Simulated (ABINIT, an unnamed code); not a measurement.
# AlAs (F-43m): Raman and infrared activity, part 3 of 3

Aim: Raman and infrared lines of AlAs (F-43m).

ABINIT 10.8.3; DFT LDA, scalar-relativistic, plane waves, HGH norm-conserving pseudopotentials.

So far, mean static dielectric tensor (ions relaxed, fixed cell): step 6 (modes with the sum rule) 11.4.

**7. A second program**

The same cell goes through another code, with its own cutoff. The potentials differ. Its k mesh is centred on Γ.

This step: DFT LDA, scalar-relativistic, plane waves, PseudoDojo norm-conserving pseudopotentials (unnamed code).

input.yaml reads:

```yaml
crystal:
  lattice:
    - [0.0, 2.8062955367, 2.8062955367]
    - [2.8062955367, 0.0, 2.8062955367]
    - [2.8062955367, 2.8062955367, 0.0]
  atoms:
    - { symbol: Al, position: [0.0, 0.0, 0.0] }
    - { symbol: As, position: [0.25, 0.25, 0.25] }
kpoints:
  mp_grid: { grid: [8, 8, 8] }
hamiltonian:
  xc: lda
  pseudopotentials: { kind: nc, accuracy: standard }
scf:
  occupations: { method: fixed }
output:
  eigenvalues: true
phonons:
  method: dfpt
  dielectric: true
  rigid_motions: translations
  raman: true
```

Command:

```bash
$ dft run input.yaml --threads 2 --pin off --max-ram 4096MiB --backend cpu --events-out ev --progress --plain --runs-dir out
```

The log of the run:

```text
Engine: dft, aarch64-unknown-linux-gnu
Pseudopotentials: kind: nc
Pseudopotential: Al, nc, valence charge 3, recommended cutoff 598.650497 eV (normal), Al.nc.paw (PseudoDojo's, or run here from an input of PseudoDojo's; its table is named by hamiltonian.pseudopotentials.accuracy)
Pseudopotential: As, nc, valence charge 15, recommended cutoff 1088.45545 eV (normal), As.nc.paw (PseudoDojo's, or run here from an input of PseudoDojo's; its table is named by hamiltonian.pseudopotentials.accuracy)
Functional definition: SPW92
  exchange = slater_x
  correlation = pw_c
Crystal: 2 atoms, lattice volume = 44.201 Å³
Basis set: ecut = 1088.45545 eV, 3647 PW (Γ), exchange–correlation on 90×90×90 points (8 copies of the dense FFT grid, shifted against one another)
Bands: 13, of which v1, the nominal top of the filled ones, is band 9 counted from 1 (8 counted from 0)
Symmetry: 24 space group operations
k-points: 95 of 512 (irreducible under 4 space group operations, time reversal used)
Non-local potential: Al, projectors of the file, l = 0: 2, l = 1: 2, l = 2: 2
Non-local potential: As, projectors of the file, l = 0: 2, l = 1: 2, l = 2: 2
Initial density: superposition of atomic densities (chi_scale 0.1, normalization cell, long waves kept (reshape's long-wave potential 0.00 eV rms))
Initial wavefunctions: pseudopotential atomic-orbital guess
Functional: x = slater, c = lda
SCF iter   1: F=—  HF=-2949.164311 eV  |F-HF|=—  |Δ(HF+E_count)|=         —  Δρ=3.86e-2  dr2=6.88e-1  ethr=3.10e-3  ⟨swp⟩=5.2  Hψ=6522  notcnv=0  defer=176
preconditioner: auto → none  [insulator: Δε(μ)=1.809 eV  Ē_g=10.236 eV  n_scr=14 (ndim 8)  ℏωp=15.8 eV  f_vac=0.000  ε∞_Penn≈3.4]
SCF iter   2: F=—  HF=-2948.978425 eV  |F-HF|=—  |Δ(HF+E_count)|=   1.86e-1  Δρ=1.65e-2  dr2=8.92e-2  ethr=3.10e-3  ⟨swp⟩=2.0  Hψ=2200  notcnv=0  defer=176
SCF iter   3: F=—  HF=-2948.958066 eV  |F-HF|=—  |Δ(HF+E_count)|=   2.04e-2  Δρ=3.96e-3  dr2=5.95e-3  ethr=4.96e-4  ⟨swp⟩=3.0  Hψ=2287  notcnv=0  defer=180
SCF iter   4: F=—  HF=-2948.956502 eV  |F-HF|=—  |Δ(HF+E_count)|=   1.56e-3  Δρ=8.92e-4  dr2=1.12e-4  ethr=3.31e-5  ⟨swp⟩=2.2  Hψ=1755  notcnv=0  defer=182
SCF iter   5: F=—  HF=-2948.956479 eV  |F-HF|=—  |Δ(HF+E_count)|=   2.29e-5  Δρ=4.09e-5  dr2=3.63e-7  ethr=6.24e-7  ⟨swp⟩=2.8  Hψ=2135  notcnv=0  defer=180
SCF iter   6: F=—  HF=-2948.956539 eV  |F-HF|=—  |Δ(HF+E_count)|=   6.00e-5  Δρ=9.69e-6  dr2=1.19e-8  ethr=2.02e-9  ⟨swp⟩=2.0  Hψ=1566  notcnv=0  defer=180
SCF iter   7: F=-2948.956539 eV  HF=-2948.956539 eV  |F-HF|=7.73e-12  |Δ(HF+E_count)|=   1.87e-9  Δρ=7.51e-7  dr2=9.54e-11  ethr=1.00e-12  ⟨swp⟩=9.9  Hψ=10289  notcnv=0
SCF 1 converged in 7 iterations: F = -2948.956539 eV  dr2 = 9.54e-11
DFPT response loops at Γ: preconditioner auto → none (the input reference at scf.mixing.eps_inf says where Resta's filter doesn't serve); β = 0.50; Broyden in place of MSR1
── the response to a field inside a basis, on 8×8×8 k-points: an SCF that follows is theirs, and a resumed run solves both again ──
Bands: 10, of which v1, the nominal top of the filled ones, is band 9 counted from 1 (8 counted from 0)
k-points: 60
Initial density: handed on by an earlier stage of this run
Initial wavefunctions: pseudopotential atomic-orbital guess (no wavefunctions were taken with the density)
Eigensolver: Dense (60 Hₖ)
SCF iter   1: F=—  HF=-2948.955218 eV  |F-HF|=—  |Δ(HF+E_count)|=         —  Δρ=1.38e-4  dr2=3.87e-6  ethr=1.00e-1
preconditioner: auto → none  [insulator: Δε(μ)=1.545 eV  Ē_g=7.754 eV  n_scr=14 (ndim 8)  ℏωp=15.8 eV  f_vac=0.001  ε∞_Penn≈5.2]
SCF iter   2: F=—  HF=-2948.955217 eV  |F-HF|=—  |Δ(HF+E_count)|=   9.31e-7  Δρ=6.00e-5  dr2=3.34e-7  ethr=2.15e-8
SCF iter   3: F=—  HF=-2948.955217 eV  |F-HF|=—  |Δ(HF+E_count)|=   1.03e-8  Δρ=2.02e-5  dr2=3.08e-8  ethr=1.86e-9
SCF iter   4: F=—  HF=-2948.955217 eV  |F-HF|=—  |Δ(HF+E_count)|=   8.51e-9  Δρ=3.79e-6  dr2=8.34e-10  ethr=1.71e-10
SCF iter   5: F=-2948.955217 eV  HF=-2948.955217 eV  |F-HF|=9.09e-13  |Δ(HF+E_count)|=  3.25e-10  Δρ=1.05e-7  dr2=1.50e-12  ethr=4.63e-12
SCF 1 converged in 5 iterations: F = -2948.955217 eV  dr2 = 1.50e-12
DFPT response loops at Γ: mixed as the last ones told, above
DFPT response loops at Γ: mixed as the last ones told, above
WARN: field response: ε∞ stands inside a basis, on 8×8×8 points; the force constants stand on the 8×8×8 k-mesh, whose period is 11.32 times the interband length at k = (0.0000, 0.0000, 0.0000), direct gap 2.040 eV, under 14: take them and everything formed from them as unconverged, and compare with a denser kpoints.mp_grid
SCF converged after 7 iterations
Free energy (F): -2948.956539 eV
Harris-Foulkes:  -2948.956539 eV  (|F-HF|=7.73e-12)
Internal energy: -2948.956539 eV  (E = F + TS)
E sigma→0 (E₀):  -2948.956539 eV
Fermi energy:    6.533245 eV
--- Per-component energies (eV) ---
  E_band       = -266.095977
  E_kinetic    = 2091.807288
  E_local      = -2546.990101  (includes V_loc(G=0)·N_el)
  E_nonlocal   = -1370.096925
  E_hartree    = 1012.070751
  E_xc         = -666.902404
  E_vxc        = -464.957515  (∫ρ·V_xc dr)
  E_ewald      = -1468.845147
  E_smearing   = -0.000000  (= −TS)
  E_closure    = -0.000000  (closes the sum)
  Σ components = -2948.956539   (vs F -2948.956539, Δ=0.00e0)
--- Band table (eV; the first three rows and the last of 95) ---
  k-point 0: bands = [... 5 lower, -5.5283, 6.5332, 6.5332, 6.5332, 8.5735, 10.8412, 10.8412, 10.8412]
  k-point 1: bands = [... 5 lower, -5.3715, 5.0704, 6.3684, 6.3684, 9.3293, 11.1287, 11.1287, 11.2445]
  k-point 2: bands = [... 5 lower, -4.9357, 3.0695, 6.0442, 6.0442, 9.1302, 11.4673, 11.4673, 13.0062]
  k-point 94: bands = [... 5 lower, -3.4677, 1.3692, 3.2431, 3.6133, 10.8085, 12.2358, 12.2516, 12.5596]
--- Phonons (Γ-DFPT): 2 representative perturbations + reference, on 95 of 512 k-points (Σ response iterations 6) ---
  k mesh reduced under 4 symmetry operations, with k and −k counted as one. Each operation leaves every solved perturbation unchanged. A smaller set is not considered because the run solves the response to a homogeneous field
  ASR residual: 6.826e-4 → 0.000e0 eV/Å²; symmetrization residual: 2.601e-5 eV/Å²
  ASR residual per site (eV/Å²): 1.78e-4 6.83e-4
  Γ frequencies (cm⁻¹): 0.00 0.00 0.00 361.52 361.52 361.52
  ε∞ (high-frequency dielectric tensor):
        9.360199     0.000000     0.000000
        0.000000     9.360199     0.000000
        0.000000     0.000000     9.360199
  ε⁰ (static dielectric tensor: ions relaxed, cell fixed):
       11.303423     0.000000     0.000000
        0.000000    11.303423     0.000000
        0.000000     0.000000    11.303423
  ε⁰ − ε∞ (ionic part):
        1.943224     0.000000     0.000000
        0.000000     1.943224     0.000000
        0.000000     0.000000     1.943224
  softest optical mode at Γ: 361.52 cm⁻¹; the repairs (sum rule, projections) moved no ω² at Γ by more than (2.01 cm⁻¹)²
  Born effective charges Z* (e; rows j = field, columns β = displacement):
    site 0:
         2.12734    0.00000   -0.00000
         0.00000    2.12734    0.00000
         0.00000   -0.00000    2.12734
    site 1:
        -2.12734   -0.00000    0.00000
        -0.00000   -2.12734   -0.00000
        -0.00000    0.00000   -2.12734
  Z* charge neutrality: 1.087e-3 e pre-enforcement
  solved inside a basis spanned on kpoints, on 8×8×8 k-points transformed towards the longest dipole: ε∞ is read to err by 3.0e-2, Z* by 1.6e-2 e (field_mesh: kpoints solves on kpoints); Z* is corrected for what the basis lacks
  Raman tensors (in the event stream and the table raman_tensors.tsv): an entry may err by 1.6e-2 Å², one of the second-order susceptibility by 1.4e-1 pm/V (basis, points and sum rule); their sum over the sites missed zero by 6.202e-5 Å² ahead of its enforcement
  optical modes at Γ without the LO–TO term, one row a degenerate level:
      ω (cm⁻¹)  modes    IR ((D/Å)²/amu)  static Raman (Å⁴/amu)  depolarisation
        361.52      3            15.7895               200.6145           0.750
  optical modes at Γ + LO–TO along q̂ = [1.0000, 0.0000, 0.0000]:
      ω (cm⁻¹)  modes    IR ((D/Å)²/amu)  static Raman (Å⁴/amu)  depolarisation
        361.52      2            10.5264               133.7430           0.750
        397.27      1             5.2632               165.7129           0.750
  optical modes at Γ + LO–TO along q̂ = [0.0000, 1.0000, 0.0000]:
      ω (cm⁻¹)  modes    IR ((D/Å)²/amu)  static Raman (Å⁴/amu)  depolarisation
        361.52      2            10.5264               133.7430           0.750
        397.27      1             5.2632               165.7129           0.750
  optical modes at Γ + LO–TO along q̂ = [0.0000, 0.0000, 1.0000]:
      ω (cm⁻¹)  modes    IR ((D/Å)²/amu)  static Raman (Å⁴/amu)  depolarisation
        361.52      2            10.5264               133.7430           0.750
        397.27      1             5.2632               165.7129           0.750
```

It took 4 min on 2 threads of Arm Neoverse V2, shared host; peak memory 0.95 GiB.

Numbers from this step:

| Quantity | Value |
| --- | --- |
| gap on the k-mesh | 1.311 eV |
| sum-rule residual before enforcement | 6.83e-4 eV/Å² |
| miss of the charge sum rule | 0.001087 e |
| estimated error of the dielectric tensor | 0.03005 |
| estimated error of the Born charges | 0.01639 e |
| highest optical zone-centre mode (no LO-TO term) | 361.5 cm⁻¹ |
| lowest optical zone-centre mode | 361.5 cm⁻¹ |
| mean high-frequency dielectric constant | 9.360 |
| largest Born charge in size (third of the trace) | 2.127 e |
| mean static dielectric constant | 11.30 |
| highest mode moved by the LO-TO term | 397.3 cm⁻¹ |

Transverse modes. Infrared lines, with heights relative to the strongest:

```tsv
position (cm⁻¹)	label	IR intensity ((D/Å)²/amu), degenerate modes summed, relative
362	T2	100
```

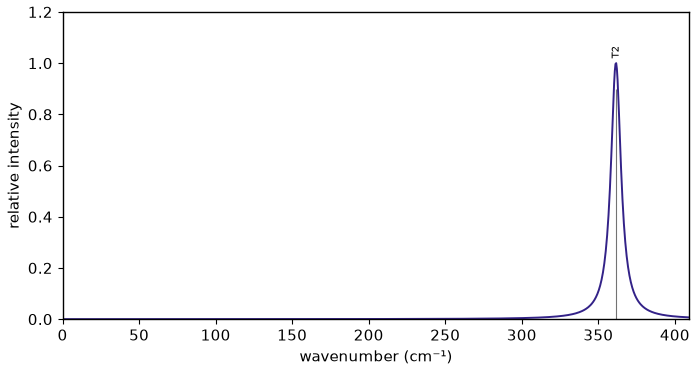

The infrared spectrum, broadened with Lorentzians of width 8 cm⁻¹; bars mark the lines.

Activity x (w_L - w)^4 (n + 1)/w, 532 nm, 300 K. Lines of the Raman spectrum (strongest = 100):

```tsv
position (cm⁻¹)	label	Stokes intensity, strongest 100
362	T2	100
```

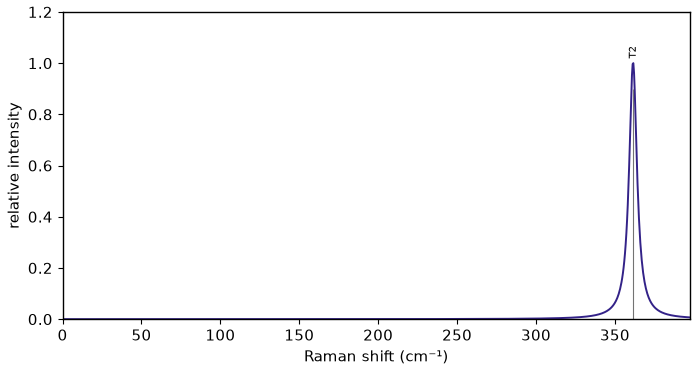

The Raman spectrum, broadened with Lorentzians of width 6 cm⁻¹; bars mark the lines.

The log warns that the force constants on this k mesh are to be taken as unconverged.

**8. Side by side: ABINIT HGH and the unnamed code, PseudoDojo**

Numbers from this step:

- root-mean-square difference: 4 cm⁻¹
- largest difference: 4 cm⁻¹

Optical modes, paired by symmetry label. Frequencies side by side, by row:

```tsv
q (reciprocal lattice)	mode	ABINIT HGH (cm⁻¹)	unnamed code, PseudoDojo (cm⁻¹)
0 0 0	4	357.5	361.5
0 0 0	5	357.5	361.5
0 0 0	6	357.5	361.5
```

The two runs side by side. Further quantities:

```tsv
quantity	ABINIT HGH	unnamed code, PseudoDojo
mean ε∞	9.404	9.36
largest Born charge in size (e; the first before, the second after the charge sum rule)	2.143	2.127
summed IR intensity ((D/Å)²/amu)	15.99	15.79
summed Raman activity (Å⁴/amu)	216.7	200.6
```

At the zone centre the largest difference (acoustic modes at Γ apart) is 1 % of the highest mode; the summed Raman activity differs by 8.0 %.

**9. Summary of results**

```json
{
  "space group after relaxation": "F-43m",
  "volume per atom": "22.1 Å³",
  "highest optical zone-centre mode (no LO-TO term)": "357.5 cm⁻¹",
  "highest mode moved by the LO-TO term": "393.9 cm⁻¹",
  "mean high-frequency dielectric constant": "9.40",
  "largest Born charge in size (third of the trace)": "2.14 e",
  "mean static dielectric constant": "11.4",
  "imaginary optical modes at the zone centre (no q mesh in this session)": "none",
  "largest difference from the unnamed code, PseudoDojo": "4 cm⁻¹"
}
```

**Reading.** The largest Raman activity of AlAs (F-43m) lies at 358 cm⁻¹ and the strongest infrared line at 358 cm⁻¹ (transverse modes). At the LDA level the optical modes of AlAs (F-43m) at the zone centre (no LO-TO term) lie at 358 cm⁻¹. Along the directions run, the highest mode that the macroscopic field moves lies at 394 cm⁻¹. Lattice motion raises the mean dielectric constant from 9.404 to 11.42. The Raman intensities rest on static tensors of the transverse modes; green light lies near or above this gap, where resonance changes them. The Born charge of Al is 2.139 e against a formal charge of +3: moving the atom carries less polarisation than a rigid ion would, as is usual in tetrahedral, largely covalent crystals. The Lyddane-Sachs-Teller relation holds: (ωLO/ωTO)² is 1.21 and ε₀/ε∞ is 1.21. ABINIT HGH and the unnamed code, PseudoDojo differ by 4.0 cm⁻¹ in the root mean square and by 4.0 cm⁻¹ at most, 1.1 % of the highest mode compared (acoustic modes at Γ left out); the two use different potentials, and the cell was not relaxed for the second set. These are harmonic frequencies at zero temperature: anharmonic shifts and linewidths and thermal expansion are left out. The HGH files keep few electrons and have no core correction, which is cheap but rough for As. The unnamed code's log warns that force constants on this k mesh are to be taken as unconverged.

[Host names and launcher messages were left out of these logs when they were recorded.]

[Logs are printed without paths, hosts, clocks, repeated set-up lines and the standing remarks that a program may print on its own settings, such as how far it seeks lower states.]

[Hosts, paths, dates, database ids (printed as entryN), source tags and the programs' standing remarks are cut or masked in the printed files.]
